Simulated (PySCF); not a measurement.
# CH4BFO (SMILES BOCF): M06-2X/cc-pVTZ

What is the vertical singlet–triplet gap of CH4BFO at M06-2X/cc-pVTZ? 

The results are computed with PySCF 2.14.0.

### 1 The structure to begin with

The species is CH4BFO (8 atoms), meant as a singlet with charge 0. SMILES: `BOCF`. The shape is that of a PBE0-D4/def2-TZVP optimisation. This is one conformer, not always the lowest.

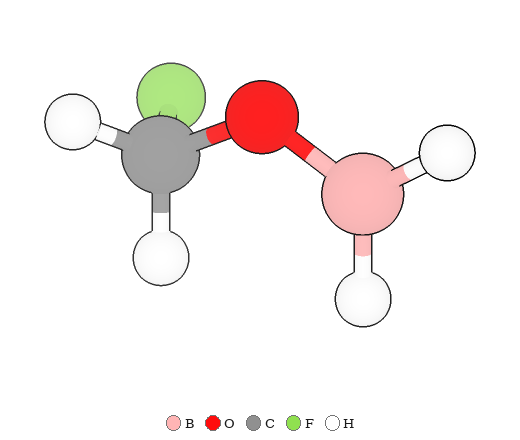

The structure, seen from a chosen angle (boron pink, oxygen red, carbon grey, fluorine green, hydrogen white).

### 2 A single-point energy at M06-2X/cc-pVTZ

File job.py:

```python
from pyscf import gto, dft

mol = gto.M(
    atom='''
B       -0.895600       0.807500       0.575700
O        0.208800       0.042100       0.704300
C        0.779100      -0.589900      -0.392900
F        0.424800      -1.906100      -0.375800
H       -1.369900       0.988800      -0.512400
H       -1.341000       1.283200       1.575400
H        0.420500      -0.152600      -1.330500
H        1.865500      -0.530000      -0.299500
''',
    charge=0,
    max_memory=1860,
    basis='cc-pvtz',
    verbose=4,
)

ks = dft.RKS(mol)
ks.xc = 'm06-2x'
ks.grids.level = 1
ks.conv_tol = 1e-10
ks.kernel()
if not ks.converged:
    ks = ks.newton().run(ks.mo_coeff, ks.mo_occ)

e_final = ks.e_tot
print('E(%s) = %.9f' % ('M06-2X', e_final))
```

Started as:

```
$ OMP_NUM_THREADS=1 python job.py
```

Output:

```text
PySCF version 2.14.0

[INPUT] num. atoms = 8
[INPUT] num. electrons = 32
[INPUT] charge = 0
[INPUT] spin (= nelec alpha-beta = 2S) = 0
[INPUT] symmetry False subgroup None
[INPUT] Mole.unit = angstrom
[INPUT] Symbol           X                Y                Z      unit          X                Y                Z       unit  Magmom
[INPUT]  1 B     -0.895600000000   0.807500000000   0.575700000000 AA   -1.692438717160   1.525953845586   1.087915329912 Bohr   0.0
[INPUT]  2 O      0.208800000000   0.042100000000   0.704300000000 AA    0.394574814809   0.079557469844   1.330934109531 Bohr   0.0
[INPUT]  3 C      0.779100000000  -0.589900000000  -0.392900000000 AA    1.472285623649  -1.114749440881  -0.742473394342 Bohr   0.0
[INPUT]  4 F      0.424800000000  -1.906100000000  -0.375800000000 AA    0.802755657715  -3.602006966033  -0.710159077612 Bohr   0.0
[INPUT]  5 H     -1.369900000000   0.988800000000  -0.512400000000 AA   -2.588735818042   1.868561191970  -0.968295666227 Bohr   0.0
[INPUT]  6 H     -1.341000000000   1.283200000000   1.575400000000 AA   -2.534122733042   2.424896563042   2.977074536640 Bohr   0.0
[INPUT]  7 H      0.420500000000  -0.152600000000  -1.330500000000 AA    0.794629835380  -0.288372206609  -2.514280608734 Bohr   0.0
[INPUT]  8 H      1.865500000000  -0.530000000000  -0.299500000000 AA    3.525284085376  -1.001554846019  -0.565972974307 Bohr   0.0

nuclear repulsion = 116.904373225235
number of shells = 60
number of NR pGTOs = 232
number of NR cGTOs = 176
basis = cc-pvtz
ecp = {}

******** <class 'pyscf.dft.rks.RKS'> ********
method = RKS
initial guess = minao
damping factor = 0
level_shift factor = 0
DIIS = <class 'pyscf.scf.diis.CDIIS'>
diis_start_cycle = 1
diis_space = 8
diis_damp = 0
SCF conv_tol = 1e-10
SCF conv_tol_grad = None
SCF max_cycles = 50
direct_scf = True
direct_scf_tol = 1e-13
XC library pyscf.dft.libxc version 7.0.0
    S. Lehtola, C. Steigemann, M. J.T. Oliveira, and M. A.L. Marques.,  SoftwareX 7, 1–5 (2018)
XC functionals = m06-2x
    Y. Zhao and D. G. Truhlar.,  Theor. Chem. Acc. 120, 215 (2008)
    Y. Zhao and D. G. Truhlar.,  Theor. Chem. Acc. 120, 215 (2008)
radial grids:
    Treutler-Ahlrichs [JCP 102, 346 (1995); DOI:10.1063/1.469408] (M4) radial grids

becke partition: Becke, JCP 88, 2547 (1988); DOI:10.1063/1.454033
pruning grids: <function nwchem_prune>
grids dens level: 1
symmetrized grids: False
atomic radii adjust function: <function treutler_atomic_radii_adjust>
small_rho_cutoff = 0
Set gradient conv threshold to 1e-05
Initial guess from minao.
tot grids = 30728
init E= -240.838110889207
  HOMO = -0.359162679834801  LUMO = -0.0572983583349735  gap/eV = 8.21415
cycle= 1 E= -240.370351211038  delta_E= 0.468  |g|= 0.679  |ddm|= 1.79
  HOMO = -0.347008272999588  LUMO = 0.012933700267892  gap/eV = 9.79452
cycle= 2 E= -240.349068482049  delta_E= 0.0213  |g|= 0.82  |ddm|= 0.629
  HOMO = -0.388756520189832  LUMO = 0.00539340150150736  gap/eV = 10.72537
cycle= 3 E= -240.452312023153  delta_E= -0.103  |g|= 0.0448  |ddm|= 0.343
  HOMO = -0.385221389677323  LUMO = 0.00871242014821227  gap/eV = 10.71948
cycle= 4 E= -240.452575554084  delta_E= -0.000264  |g|= 0.0297  |ddm|= 0.0363
  HOMO = -0.387190205691732  LUMO = 0.00824298578865701  gap/eV = 10.76029
cycle= 5 E= -240.452729030564  delta_E= -0.000153  |g|= 0.00794  |ddm|= 0.0175
  HOMO = -0.387086238387464  LUMO = 0.00826294136223815  gap/eV = 10.75800
cycle= 6 E= -240.452738279076  delta_E= -9.25e-06  |g|= 0.00207  |ddm|= 0.00475
  HOMO = -0.387096574018113  LUMO = 0.00824050783303143  gap/eV = 10.75767
cycle= 7 E= -240.452739050633  delta_E= -7.72e-07  |g|= 0.000337  |ddm|= 0.00122
  HOMO = -0.387072715390525  LUMO = 0.00828286166332681  gap/eV = 10.75817
cycle= 8 E= -240.452739085785  delta_E= -3.52e-08  |g|= 6.92e-05  |ddm|= 0.0004
  HOMO = -0.387088560455513  LUMO = 0.0082682866966266  gap/eV = 10.75821
cycle= 9 E= -240.452739087471  delta_E= -1.69e-09  |g|= 2.17e-05  |ddm|= 8.97e-05
  HOMO = -0.387085723929317  LUMO = 0.00827253733732825  gap/eV = 10.75825
cycle= 10 E= -240.45273908761  delta_E= -1.39e-10  |g|= 3.24e-06  |ddm|= 2.23e-05
  HOMO = -0.387085851601956  LUMO = 0.00827248127347069  gap/eV = 10.75825
cycle= 11 E= -240.452739087614  delta_E= -3.75e-12  |g|= 6.88e-07  |ddm|= 3.91e-06
  HOMO = -0.387085855634478  LUMO = 0.00827252894173114  gap/eV = 10.75825
Extra cycle  E= -240.452739087613  delta_E= 3.41e-13  |g|= 4.9e-07  |ddm|= 7.27e-07
converged SCF energy = -240.452739087613
E(M06-2X) = -240.452739088
```

It took 13 s on 1 thread of AMD EPYC 9R14 (Zen 4), shared host; peak memory 1.3 GiB.

### 3 The triplet

File run.py:

```python
from pyscf import gto, dft

system = gto.M(
    atom=[
    ('B', (-0.895600, 0.807500, 0.575700)),
    ('O', (0.208800, 0.042100, 0.704300)),
    ('C', (0.779100, -0.589900, -0.392900)),
    ('F', (0.424800, -1.906100, -0.375800)),
    ('H', (-1.369900, 0.988800, -0.512400)),
    ('H', (-1.341000, 1.283200, 1.575400)),
    ('H', (0.420500, -0.152600, -1.330500)),
    ('H', (1.865500, -0.530000, -0.299500)),
],
    spin=2,
    verbose=4,
    max_memory=1860,
    charge=0,
    basis='cc-pvtz',
)

mf = dft.UKS(system)
mf.xc = 'm06-2x'
mf.grids.level = 1
mf.conv_tol = 1e-10
mf.kernel()
if not mf.converged:
    mf = mf.newton().run(mf.mo_coeff, mf.mo_occ)

energy = mf.e_tot
print('Final energy', energy)
```

Started as:

```
$ OMP_NUM_THREADS=1 python run.py
```

Output:

```text
PySCF version 2.14.0

[INPUT] num. atoms = 8
[INPUT] num. electrons = 32
[INPUT] charge = 0
[INPUT] spin (= nelec alpha-beta = 2S) = 2
[INPUT] symmetry False subgroup None
[INPUT] Mole.unit = angstrom
[INPUT] Symbol           X                Y                Z      unit          X                Y                Z       unit  Magmom
[INPUT]  1 B     -0.895600000000   0.807500000000   0.575700000000 AA   -1.692438717160   1.525953845586   1.087915329912 Bohr   0.0
[INPUT]  2 O      0.208800000000   0.042100000000   0.704300000000 AA    0.394574814809   0.079557469844   1.330934109531 Bohr   0.0
[INPUT]  3 C      0.779100000000  -0.589900000000  -0.392900000000 AA    1.472285623649  -1.114749440881  -0.742473394342 Bohr   0.0
[INPUT]  4 F      0.424800000000  -1.906100000000  -0.375800000000 AA    0.802755657715  -3.602006966033  -0.710159077612 Bohr   0.0
[INPUT]  5 H     -1.369900000000   0.988800000000  -0.512400000000 AA   -2.588735818042   1.868561191970  -0.968295666227 Bohr   0.0
[INPUT]  6 H     -1.341000000000   1.283200000000   1.575400000000 AA   -2.534122733042   2.424896563042   2.977074536640 Bohr   0.0
[INPUT]  7 H      0.420500000000  -0.152600000000  -1.330500000000 AA    0.794629835380  -0.288372206609  -2.514280608734 Bohr   0.0
[INPUT]  8 H      1.865500000000  -0.530000000000  -0.299500000000 AA    3.525284085376  -1.001554846019  -0.565972974307 Bohr   0.0

nuclear repulsion = 116.904373225235
number of shells = 60
number of NR pGTOs = 232
number of NR cGTOs = 176
basis = cc-pvtz
ecp = {}

******** <class 'pyscf.dft.uks.UKS'> ********
method = UKS
initial guess = minao
damping factor = 0
level_shift factor = 0
DIIS = <class 'pyscf.scf.diis.CDIIS'>
diis_start_cycle = 1
diis_space = 8
diis_damp = 0
SCF conv_tol = 1e-10
SCF conv_tol_grad = None
SCF max_cycles = 50
direct_scf = True
direct_scf_tol = 1e-13
number electrons alpha = 17  beta = 15
XC library pyscf.dft.libxc version 7.0.0
    S. Lehtola, C. Steigemann, M. J.T. Oliveira, and M. A.L. Marques.,  SoftwareX 7, 1–5 (2018)
XC functionals = m06-2x
    Y. Zhao and D. G. Truhlar.,  Theor. Chem. Acc. 120, 215 (2008)
    Y. Zhao and D. G. Truhlar.,  Theor. Chem. Acc. 120, 215 (2008)
radial grids:
    Treutler-Ahlrichs [JCP 102, 346 (1995); DOI:10.1063/1.469408] (M4) radial grids

becke partition: Becke, JCP 88, 2547 (1988); DOI:10.1063/1.454033
pruning grids: <function nwchem_prune>
grids dens level: 1
symmetrized grids: False
atomic radii adjust function: <function treutler_atomic_radii_adjust>
small_rho_cutoff = 0
Set gradient conv threshold to 1e-05
tot grids = 30728
init E= -240.838110889206
[... the frontier-level lines of each cycle are left out ...]


cycle= 1 E= -240.135687616309  delta_E= 0.702  |g|= 0.482  |ddm|= 1.39


cycle= 2 E= -240.103865642358  delta_E= 0.0318  |g|= 0.615  |ddm|= 0.482


cycle= 3 E= -240.223995845588  delta_E= -0.12  |g|= 0.0655  |ddm|= 0.271


cycle= 4 E= -240.225204442501  delta_E= -0.00121  |g|= 0.0431  |ddm|= 0.049


cycle= 5 E= -240.225905684115  delta_E= -0.000701  |g|= 0.00803  |ddm|= 0.0222


cycle= 6 E= -240.22596128314  delta_E= -5.56e-05  |g|= 0.00407  |ddm|= 0.00885


cycle= 7 E= -240.225989048331  delta_E= -2.78e-05  |g|= 0.00247  |ddm|= 0.00637


cycle= 8 E= -240.22600498779  delta_E= -1.59e-05  |g|= 0.00132  |ddm|= 0.00558


cycle= 9 E= -240.226012188606  delta_E= -7.2e-06  |g|= 0.000486  |ddm|= 0.00541


cycle= 10 E= -240.226013055603  delta_E= -8.67e-07  |g|= 0.000139  |ddm|= 0.00199


cycle= 11 E= -240.226013162068  delta_E= -1.06e-07  |g|= 8.48e-05  |ddm|= 0.000569


cycle= 12 E= -240.226013193988  delta_E= -3.19e-08  |g|= 4.85e-05  |ddm|= 0.000222


cycle= 13 E= -240.226013215253  delta_E= -2.13e-08  |g|= 2.97e-05  |ddm|= 0.000247


cycle= 14 E= -240.226013221613  delta_E= -6.36e-09  |g|= 1.68e-05  |ddm|= 0.000144


cycle= 15 E= -240.226013222982  delta_E= -1.37e-09  |g|= 7.81e-06  |ddm|= 8.09e-05


cycle= 16 E= -240.226013223104  delta_E= -1.22e-10  |g|= 3.28e-06  |ddm|= 2.07e-05


cycle= 17 E= -240.22601322312  delta_E= -1.6e-11  |g|= 1.77e-06  |ddm|= 9.83e-06


Extra cycle  E= -240.226013223126  delta_E= -6.2e-12  |g|= 1.4e-06  |ddm|= 2.51e-06
converged SCF energy = -240.226013223126  <S^2> = 2.0066194  2S+1 = 3.0044097
Final energy -240.22601322312573
```

Run time: 31 s. Hardware: 1 thread of AMD EPYC 9R14 (Zen 4), shared host; peak memory 1.3 GiB.

### 4 Outcome

Level: M06-2X/cc-pVTZ.

| quantity | value |
| --- | --- |
| singlet: total energy | -240.45274 Eh |
| singlet: dipole moment | 1.78 D |
| singlet: HOMO energy | -10.53 eV |
| singlet: LUMO energy | 0.23 eV |
| singlet: HOMO–LUMO gap | 10.76 eV |
| triplet: total energy | -240.22601 Eh |
| triplet: dipole moment | 1.86 D |
| triplet: HOMO energy (highest over α and β) | -4.43 eV |
| triplet: ⟨S²⟩ | 2.007 |
| vertical energy of the triplet above the singlet | 6.170 eV |

At this shape the triplet lies 6.17 eV (595 kJ/mol) above the singlet. Mulliken charges (triplet) run from -0.49 on B1 to +0.24 on C3; they depend strongly on the basis.
